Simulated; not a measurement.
# Which phonons couple to the electrons of Rb

Rb (space group Im3̄m, No. 229), with a = 5.555 Å. Computed with PBE: phonons by linear response on 4 × 4 × 4 wavevectors.

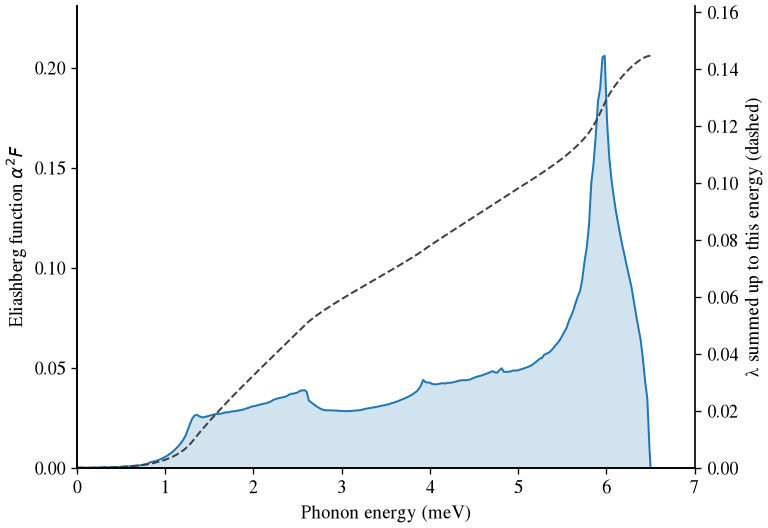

α²F counts the phonons at each energy, weighted by how strongly they scatter electrons at the Fermi level; λ is twice the integral of α²F(ω)/ω. The dashed line ends at λ = 0.14. Phonons under 3.7 meV supply half of it. The logarithmic mean of the phonon energies, weighted by the coupling, is 3.2 meV.

The run (DFPT phonons and electron-phonon coupling, PBE, Rb, 1 atom, k-mesh 12×12×12, cutoff 544.2 eV, q-mesh 4×4×4) took 8.9 min on 4 threads of Arm Neoverse N1, shared host.
